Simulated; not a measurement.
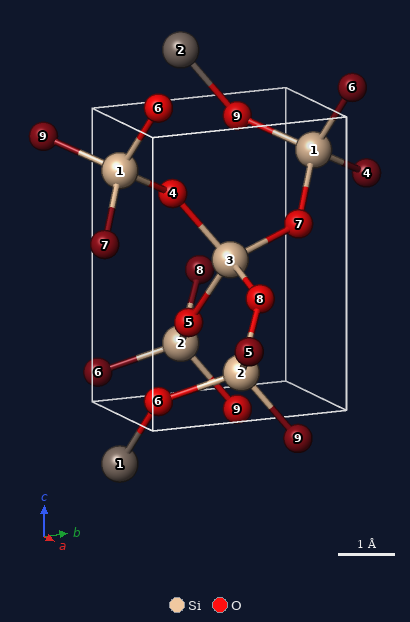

Figure 1. The structure as given in the input (ball-and-stick view of the cell of the calculation, seen slightly off an axis; neighbours outside the cell are drawn fainter; atoms are numbered from 1 in the order of the input).

SiO$_{2}$: geometry relaxation (part 1 of 2)

System: SiO$_{2}$ (9 atoms in the cell).
Method: DFT, PBE, plane-wave PAW, default files, scalar-relativistic, no spin polarisation.

The structure derives from an entry of the Crystallography Open Database. It belongs to a series of runs on one base structure; here: ions relaxed at fixed cell. Figures and captions count atoms from 1; the log counts them from 0 in places.

### The input
```yaml
crystal:
  lattice:
    - [4.775, 0.0, 0.0]
    - [-2.3875, 4.1352713031, 0.0]
    - [0.0, 0.0, 5.3046]
  atoms:
    - { symbol: Si, position: [0.457, 0.0, 0.8333333333] }
    - { symbol: Si, position: [0.0, 0.457, 0.1666666667] }
    - { symbol: Si, position: [0.543, 0.543, 0.5] }
    - { symbol: O, position: [0.408, 0.2881, 0.7300335] }
    - { symbol: O, position: [0.2881, 0.408, 0.2699665] }
    - { symbol: O, position: [0.7119, 0.1199, 0.0633668333] }
    - { symbol: O, position: [0.592, 0.8801, 0.6032998333] }
    - { symbol: O, position: [0.8801, 0.592, 0.3967001667] }
    - { symbol: O, position: [0.1199, 0.7119, 0.9366331667] }
kpoints:
  mp_grid: { grid: [7, 7, 5] }
scf:
  occupations: { method: fermi_dirac, width: 0.01 }
hamiltonian:
  xc: pbe
  pseudopotentials: { kind: paw }
output:
  forces: true
  stress: true
  populations: true
  efg: { quadrupole_moments_barn: { O: -0.02558 }, contact_densities: true }
  write_density: true
  write_potential: true
  elf: true
  volumetric_format: npy
relax:
  f_tol: 0.02
  max_steps: 60
```

Run on 1 thread of Arm Neoverse N1, 54 GiB of memory available, shared host.

Run as:
```bash
dft run input.yaml --threads 1 --pin off --max-ram 3072MiB --backend cpu --events-out ev --progress --plain --runs-dir out
```

### What the program printed
```
Warning: output.stress: scf.convergence.dr2_threshold = 1e-7 eV (the SCF's general default) is looser than the 9e-10 eV advised for a printed stress (1e-10 eV for each atom of the cell: 9). What an SCF threshold leaves in a stress goes as its square root, and in the free energy as the threshold itself, and one threshold admits the most on a small cell: of the crystals measured, under no hybrid functional and no lock of the moments, on runs that ended without the residual-converged pass, on stresses that held no estimate of that error, the worst erred by over 100 MPa in a component at 1e-7 eV an atom and by under 5 at 1e-10. Every solve of this run answers to scf.convergence.dr2_threshold, and the tensor of one is reported: a single SCF on the reported geometry and on this run's grids (its basis.xc_grid and basis.ecutrho_ratio typed), with scf.convergence.dr2_threshold at 9e-10 eV or tighter, prints it and tightens no other solve. Else set scf.convergence.dr2_threshold to 9e-10 eV or tighter. The threshold is an SCF's pass mark: one that does not reach it within its budget of iterations ends unconverged, or closes short of it on a stop that the run arms, and scf.convergence.dr2_threshold's page says what that costs each kind of run
Engine: dft, aarch64-unknown-linux-gnu
Pseudopotentials: kind: paw
Pseudopotential: Si, paw, valence charge 4, recommended cutoff 420 eV (normal), Si.paw
Pseudopotential: O, paw, valence charge 6, recommended cutoff 420 eV (normal), O.paw
Functional definition: PBE
  parameter kappa = 0.804
  parameter beta = 0.06672455060314922
  exchange = pbe_x(kappa = kappa, mu = beta*pi^2/3)
  correlation = pbe_c(beta = beta)
Crystal: 9 atoms, lattice volume = 104.744 Å³
Basis set: ecut = 420 eV, 2003 PW (Γ), exchange–correlation on 64×64×72 points (8 copies of the dense FFT grid, shifted against one another)
Bands: 33, of which v1, the nominal top of the filled ones, is band 24 counted from 1 (23 counted from 0)
Symmetry: 6 space group operations
Space group: P3121 (ITA 152), of the structure as read, at distance tolerance 4.7e-5 Å
k-points: 32 of 245 (time reversal used)
Non-local potential: Si, projectors of the file, l = 0: 2, l = 1: 2, l = 2: 2
Non-local potential: O, projectors of the file, l = 0: 2, l = 1: 2, l = 2: 1
PAW form: soft (Blöchl's): semilocal exchange-correlation on the pseudo side does not see the compensation charge
PAW one-centre angular grid: Si, 110 points (default); XC on 64 Gauss nodes
PAW one-centre angular grid: O, 110 points (default); XC on 64 Gauss nodes
Initial density: superposition of atomic densities (neutral atoms: chi_scale 0, normalization atom), corrected by the library's trained network
Initial wavefunctions: pseudopotential atomic-orbital guess
Functional: x = pbe(κ = 0.804, μ = 0.2195149727645171), c = pbe(β = 0.06672455060314922)
SCF iter   1: F=—  HF=-5321.904433 eV  |F-HF|=—  |Δ(HF+E_count)|=         —  Δρ=1.17e-3  dr2=4.60e-4  ethr=1.77e-3  ⟨swp⟩=6.9  Hψ=5504  notcnv=0
preconditioner: auto → Resta (q_TF=auto, 2.396 Å⁻¹)  ε∞=3.1  [insulator: Δε(μ)=6.246 eV  Ē_g=17.231 eV  σ=0.010 eV  W_gap=1.00  n_scr=22 (ndim 8)  ℏωp=25.1 eV  f_vac=0.072  D(μ)=0.00/eV (n_scr^D=0)  ε∞_Penn≈3.1]
SCF iter   2: F=—  HF=-5321.907796 eV  |F-HF|=—  |Δ(HF+E_count)|=   3.36e-3  Δρ=6.05e-4  dr2=1.06e-4  ethr=9.59e-7  ⟨swp⟩=3.0  Hψ=2780  notcnv=0  defer=98
SCF iter   3: F=—  HF=-5321.908315 eV  |F-HF|=—  |Δ(HF+E_count)|=   5.19e-4  Δρ=2.32e-4  dr2=1.93e-5  ethr=2.21e-7  ⟨swp⟩=2.0  Hψ=1811  notcnv=0  defer=98
iter 4 did not close the SCF: its close was put off for the readings that it lacked (scf_convergence_deferred on its scf_iter line)
SCF iter   4: F=-5321.908390 eV  HF=-5321.908387 eV  |F-HF|=2.37e-6  |Δ(HF+E_count)|=   7.25e-5  Δρ=5.19e-5  dr2=1.85e-6  ethr=4.01e-8  ⟨swp⟩=2.0  Hψ=1729  notcnv=0  defer=98
iter 5 did not close the SCF: its close was put off for the readings that it lacked (scf_convergence_deferred on its scf_iter line)
SCF iter   5: F=-5321.908390 eV  HF=-5321.908390 eV  |F-HF|=6.17e-7  |Δ(HF+E_count)|=   2.35e-6  Δρ=2.24e-5  dr2=3.44e-7  ethr=3.86e-9  ⟨swp⟩=2.0  Hψ=1534  notcnv=0  defer=98
SCF iter   6: F=-5321.908390 eV  HF=-5321.908390 eV  |F-HF|=1.12e-8  |Δ(HF+E_count)|=   7.15e-7  Δρ=2.56e-6  dr2=5.86e-9  ethr=7.17e-10  ⟨swp⟩=7.0  Hψ=6793  notcnv=0
SCF 1 converged in 6 iterations: F = -5321.908390 eV  dr2 = 5.86e-9
  greatest PAW one-centre occupation: 0.865 electrons in one spin orbital (limit 2), on the O atom at site 7 (counted from 0), in its partial waves of l = 0
relax step   1: F+E_penalty+E_count = -5321.90839036 eV  Δ(F+E_penalty+E_count) = +0.000e0 eV  max|allowed force component| = 3.954e-1 eV/Å  Δτ_max = 0.0000 Å  (6 SCF iters, dr2 threshold 1.00e-5 eV, accepted)
Initial density: handed on by an earlier stage of this run
Initial wavefunctions: those handed on with the density
iter 1 solved again at ethr=5.13e-6 eV; its pass at ethr=3.10e-3 eV (dr2=2.46e-3 eV) is discarded
SCF iter   1: F=—  HF=-5321.927897 eV  |F-HF|=—  |Δ(HF+E_count)|=         —  Δρ=1.87e-3  dr2=2.61e-3  ethr=5.13e-6  ⟨swp⟩=2.2  Hψ=3640  notcnv=0  defer=101
preconditioner: auto → Resta (q_TF=auto, 2.396 Å⁻¹)  ε∞=3.1  [insulator: Δε(μ)=6.202 eV  Ē_g=17.177 eV  σ=0.010 eV  W_gap=1.00  n_scr=22 (ndim 8)  ℏωp=25.1 eV  f_vac=0.070  D(μ)=0.00/eV (n_scr^D=0)  ε∞_Penn≈3.1]
SCF iter   2: F=—  HF=-5321.927136 eV  |F-HF|=—  |Δ(HF+E_count)|=   7.61e-4  Δρ=8.47e-4  dr2=6.00e-4  ethr=5.13e-6  ⟨swp⟩=2.8  Hψ=1760  notcnv=0  defer=101
SCF iter   3: F=—  HF=-5321.926947 eV  |F-HF|=—  |Δ(HF+E_count)|=   1.89e-4  Δρ=2.57e-4  dr2=4.59e-5  ethr=1.25e-6  ⟨swp⟩=2.1  Hψ=1525  notcnv=0  defer=101
SCF iter   4: F=-5321.926939 eV  HF=-5321.926938 eV  |F-HF|=1.12e-6  |Δ(HF+E_count)|=   9.17e-6  Δρ=6.42e-5  dr2=2.68e-6  ethr=2.04e-8  ⟨swp⟩=10.4  Hψ=8847  notcnv=0
SCF 2 converged in 4 iterations: F = -5321.926939 eV  dr2 = 2.68e-6
  greatest PAW one-centre occupation: 0.864 electrons in one spin orbital (limit 2), on the O atom at site 8 (counted from 0), in its partial waves of l = 0
relax step   2: F+E_penalty+E_count = -5321.92693884 eV  Δ(F+E_penalty+E_count) = -1.855e-2 eV  max|allowed force component| = 2.995e-1 eV/Å  Δτ_max = 0.0093 Å  (4 SCF iters, dr2 threshold 9.77e-6 eV, accepted)
SCF iter   1: F=—  HF=-5321.960212 eV  |F-HF|=—  |Δ(HF+E_count)|=         —  Δρ=6.17e-3  dr2=2.91e-2  ethr=5.82e-4  ⟨swp⟩=4.2  Hψ=3170  notcnv=0  defer=101
preconditioner: auto → Resta (q_TF=auto, 2.396 Å⁻¹)  ε∞=3.2  [insulator: Δε(μ)=6.058 eV  Ē_g=16.998 eV  σ=0.010 eV  W_gap=1.00  n_scr=22 (ndim 8)  ℏωp=25.1 eV  f_vac=0.065  D(μ)=0.00/eV (n_scr^D=0)  ε∞_Penn≈3.2]
SCF iter   2: F=—  HF=-5321.950858 eV  |F-HF|=—  |Δ(HF+E_count)|=   9.35e-3  Δρ=2.69e-3  dr2=6.51e-3  ethr=6.07e-5  ⟨swp⟩=3.1  Hψ=2079  notcnv=0  defer=101
SCF iter   3: F=—  HF=-5321.948645 eV  |F-HF|=—  |Δ(HF+E_count)|=   2.21e-3  Δρ=8.22e-4  dr2=4.75e-4  ethr=1.36e-5  ⟨swp⟩=3.0  Hψ=1852  notcnv=0  defer=101
SCF iter   4: F=—  HF=-5321.948633 eV  |F-HF|=—  |Δ(HF+E_count)|=   1.20e-5  Δρ=2.19e-4  dr2=3.12e-5  ethr=9.89e-7  ⟨swp⟩=2.0  Hψ=1537  notcnv=0  defer=101
SCF iter   5: F=-5321.948647 eV  HF=-5321.948646 eV  |F-HF|=1.31e-6  |Δ(HF+E_count)|=   1.21e-5  Δρ=2.91e-5  dr2=7.91e-7  ethr=1.17e-8  ⟨swp⟩=10.0  Hψ=7635  notcnv=0
SCF 3 converged in 5 iterations: F = -5321.948647 eV  dr2 = 7.91e-7
  greatest PAW one-centre occupation: 0.864 electrons in one spin orbital (limit 2), on the O atom at site 7 (counted from 0), in its partial waves of l = 0
relax step   3: F+E_penalty+E_count = -5321.94864685 eV  Δ(F+E_penalty+E_count) = -2.171e-2 eV  max|allowed force component| = 2.989e-1 eV/Å  Δτ_max = 0.0310 Å  (5 SCF iters, dr2 threshold 5.61e-6 eV, accepted)
SCF iter   1: F=—  HF=-5321.953700 eV  |F-HF|=—  |Δ(HF+E_count)|=         —  Δρ=1.44e-3  dr2=1.48e-3  ethr=2.45e-5  ⟨swp⟩=3.1  Hψ=2711  notcnv=0  defer=104
preconditioner: auto → Resta (q_TF=auto, 2.396 Å⁻¹)  ε∞=3.2  [insulator: Δε(μ)=6.085 eV  Ē_g=17.031 eV  σ=0.010 eV  W_gap=1.00  n_scr=22 (ndim 8)  ℏωp=25.1 eV  f_vac=0.063  D(μ)=0.00/eV (n_scr^D=0)  ε∞_Penn≈3.2]
SCF iter   2: F=—  HF=-5321.953301 eV  |F-HF|=—  |Δ(HF+E_count)|=   3.99e-4  Δρ=6.38e-4  dr2=2.99e-4  ethr=3.07e-6  ⟨swp⟩=2.8  Hψ=1950  notcnv=0  defer=104
SCF iter   3: F=—  HF=-5321.953202 eV  |F-HF|=—  |Δ(HF+E_count)|=   9.91e-5  Δρ=1.08e-4  dr2=7.46e-6  ethr=1.07e-7  ⟨swp⟩=9.0  Hψ=8586  notcnv=0
SCF iter   4: F=-5321.953203 eV  HF=-5321.953202 eV  |F-HF|=4.41e-7  |Δ(HF+E_count)|=   1.63e-7  Δρ=3.91e-5  dr2=1.13e-6  ethr=1.55e-8  ⟨swp⟩=9.9  Hψ=7375  notcnv=0
SCF 4 converged in 4 iterations: F = -5321.953203 eV  dr2 = 1.13e-6
  greatest PAW one-centre occupation: 0.864 electrons in one spin orbital (limit 2), on the O atom at site 5 (counted from 0), in its partial waves of l = 0
relax step   4: F+E_penalty+E_count = -5321.95320258 eV  Δ(F+E_penalty+E_count) = -4.556e-3 eV  max|allowed force component| = 2.610e-2 eV/Å  Δτ_max = 0.0077 Å  (4 SCF iters, dr2 threshold 5.13e-5 eV, accepted)
iter 1 solved again at ethr=2.34e-9 eV; its pass at ethr=3.10e-3 eV (dr2=1.12e-6 eV) is discarded
SCF iter   1: F=—  HF=-5321.953113 eV  |F-HF|=—  |Δ(HF+E_count)|=         —  Δρ=3.94e-5  dr2=1.12e-6  ethr=2.34e-9  ⟨swp⟩=1.0  Hψ=2880  notcnv=0  defer=104
preconditioner: auto → Resta (q_TF=auto, 2.396 Å⁻¹)  ε∞=3.2  [insulator: Δε(μ)=6.083 eV  Ē_g=17.029 eV  σ=0.010 eV  W_gap=1.00  n_scr=22 (ndim 8)  ℏωp=25.1 eV  f_vac=0.062  D(μ)=0.00/eV (n_scr^D=0)  ε∞_Penn≈3.2]
SCF iter   2: F=—  HF=-5321.953202 eV  |F-HF|=—  |Δ(HF+E_count)|=   8.98e-5  Δρ=2.10e-5  dr2=4.19e-7  ethr=2.34e-9  ⟨swp⟩=3.0  Hψ=1797  notcnv=0  defer=104
SCF iter   3: F=-5321.953203 eV  HF=-5321.953203 eV  |F-HF|=1.64e-9  |Δ(HF+E_count)|=   2.89e-7  Δρ=8.90e-6  dr2=6.64e-8  ethr=2.08e-10  ⟨swp⟩=6.5  Hψ=6804  notcnv=0
SCF 5 converged in 3 iterations: F = -5321.953203 eV  dr2 = 6.64e-8
relax step   5: F+E_penalty+E_count = -5321.95320275 eV  Δ(F+E_penalty+E_count) = -1.697e-7 eV  max|allowed force component| = 2.557e-2 eV/Å  Δτ_max = 0.0000 Å  (3 SCF iters, accepted)
SCF iter   1: F=—  HF=-5321.953176 eV  |F-HF|=—  |Δ(HF+E_count)|=         —  Δρ=2.00e-4  dr2=2.06e-5  ethr=1.46e-6  ⟨swp⟩=2.8  Hψ=2596  notcnv=0  defer=104
preconditioner: auto → Resta (q_TF=auto, 2.396 Å⁻¹)  ε∞=3.2  [insulator: Δε(μ)=6.085 eV  Ē_g=17.030 eV  σ=0.010 eV  W_gap=1.00  n_scr=22 (ndim 8)  ℏωp=25.1 eV  f_vac=0.062  D(μ)=0.00/eV (n_scr^D=0)  ε∞_Penn≈3.2]
SCF iter   2: F=—  HF=-5321.953259 eV  |F-HF|=—  |Δ(HF+E_count)|=   8.31e-5  Δρ=1.07e-4  dr2=6.43e-6  ethr=4.30e-8  ⟨swp⟩=1.2  Hψ=1440  notcnv=0  defer=104
SCF iter   3: F=—  HF=-5321.953259 eV  |F-HF|=—  |Δ(HF+E_count)|=   4.71e-7  Δρ=1.58e-5  dr2=1.82e-7  ethr=1.34e-8  ⟨swp⟩=2.0  Hψ=1528  notcnv=0  defer=104
SCF iter   4: F=-5321.953259 eV  HF=-5321.953259 eV  |F-HF|=9.81e-9  |Δ(HF+E_count)|=   3.65e-9  Δρ=6.02e-6  dr2=3.10e-8  ethr=2.08e-10  ⟨swp⟩=8.6  Hψ=6360  notcnv=0
SCF 6 converged in 4 iterations: F = -5321.953259 eV  dr2 = 3.10e-8
relax step   6: F+E_penalty+E_count = -5321.95325875 eV  Δ(F+E_penalty+E_count) = -5.600e-5 eV  max|allowed force component| = 3.286e-4 eV/Å  Δτ_max = 0.0016 Å  (4 SCF iters, accepted)
```

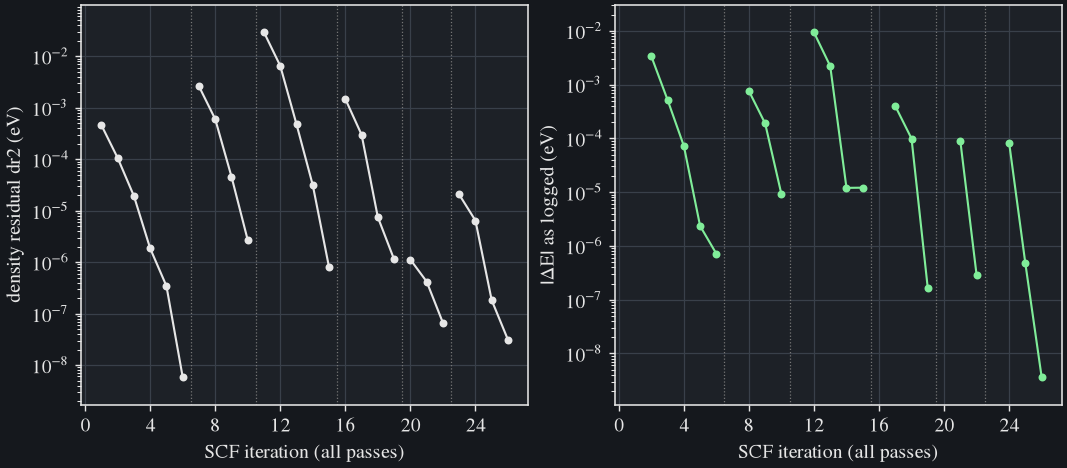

Figure 2. Convergence of the self-consistent field: density residual dr2 and size of the energy change against the SCF iteration. The dotted lines part the SCF passes of the relaxation: geometry steps, rejected trials and re-solves on a re-selected basis. The 6 passes take 3 to 6 iterations each, 26 in all.

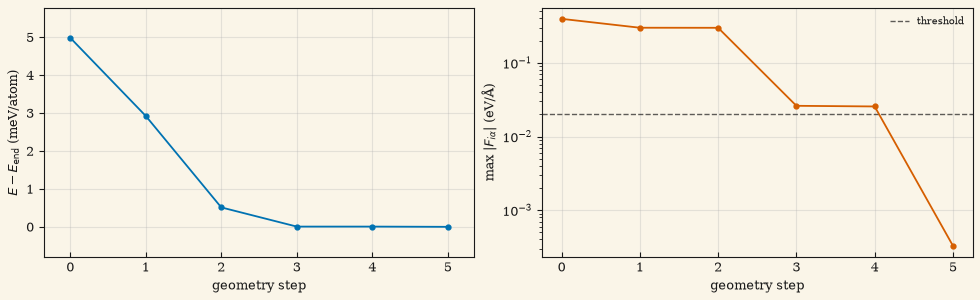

Figure 3. Progress of the relaxation, step by step (the first geometry is step 0 here and step 1 in the log).

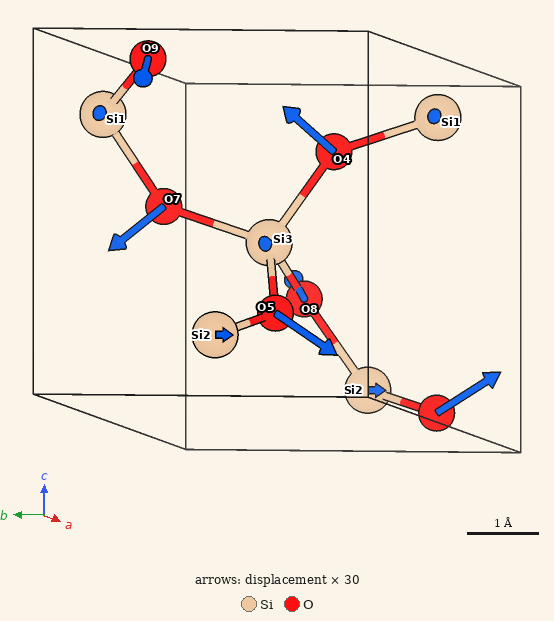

Figure 4. The starting structure with the displacements as blue arrows, magnified 30 times (ball-and-stick view of the cell of the calculation, seen at an oblique angle). Over 5 geometry steps the energy falls by 5.0 meV per atom. The largest force component goes from 0.4 to 0.00033 eV/Å. The largest moves, 0.037 Å, are those of O4, O5, O6, O7, O8 and O9. By element the largest moves are O 0.037 Å, Si 0.009 Å. The cell doesn't change. Distances before and after: Si1–O4 1.603 → 1.618 Å, Si1–O6 1.613 → 1.625 Å. Among the angles that change: Si1–O4–Si3 137.0° → 134.8°. The space group stays P3_121 (No. 152). (Atoms are counted from 1 in the order of the input.)

```
NSCF: frozen V_eff on 32 k-points
the band table was solved once a step of the walk had ended and its energy, with any forces and stress, was formed, with the checks that follow a solve (5997 applications of the Hamiltonian). They found nothing against the state; the energy, forces and stress were not computed again (output.eigenvalues in the input reference)
SCF converged after 4 iterations
Free energy (F): -5321.953259 eV
Harris-Foulkes:  -5321.953259 eV  (|F-HF|=9.81e-9)
Internal energy: -5321.953259 eV  (E = F + TS)
E sigma→0 (E₀):  -5321.953259 eV
Fermi energy:    6.374522 eV
--- Per-component energies (eV) ---
  E_band       = -163.643902
  E_kinetic    = 1209.338491
  E_local      = -2724.286557  (includes V_loc(G=0)·N_el)
  E_nonlocal   = 360.926159
  E_hartree    = 966.371808
  E_xc         = -614.003024
  E_vxc        = -712.913383  (∫ρ·V_xc dr)
  E_paw        = -2493.454913  (= ΣΔE_a)
  E_vpaw       = -229.472551  (= ΣTr[D̂ρ^β])
  E_aug_tail   = 0.015557  (compensation charges beyond the density's cutoff)
  E_ewald      = -2026.860780
  E_smearing   = -0.000000  (= −TS)
  E_closure    = -0.000000  (closes the sum)
  Σ components = -5321.953259   (vs F -5321.953259, Δ=0.00e0)
--- Forces (eV/Å), atoms counted from 1 ---
  atom   1  Si    -0.00023809     0.00000000     0.00000000
  atom   2  Si     0.00011905    -0.00020619     0.00000000
  atom   3  Si     0.00011905     0.00020619    -0.00000000
  atom   4  O      0.00004155    -0.00015844     0.00032860
  atom   5  O     -0.00015799    -0.00004324    -0.00032860
  atom   6  O      0.00011644     0.00011520     0.00032860
  atom   7  O      0.00011644    -0.00011520    -0.00032860
  atom   8  O     -0.00015799     0.00004324     0.00032860
  atom   9  O      0.00004155     0.00015844    -0.00032860
  max |Σ_I F_I| component: 2.33e-17 eV/Å
--- Stress (GPa, compression-positive) ---
        6.275808       0.000000      -0.000000
        0.000000       6.275808       0.000000
       -0.000000       0.000000       6.660615
  P = ⅓ Tr σ = 6.4041 GPa (64.041 kbar)
```

Time and hardware: the run behind this (9 atoms in its input) needed 1.7 min of wall time on one thread of Arm Neoverse N1. The machine was shared, so the time is rough. The program was a development build.
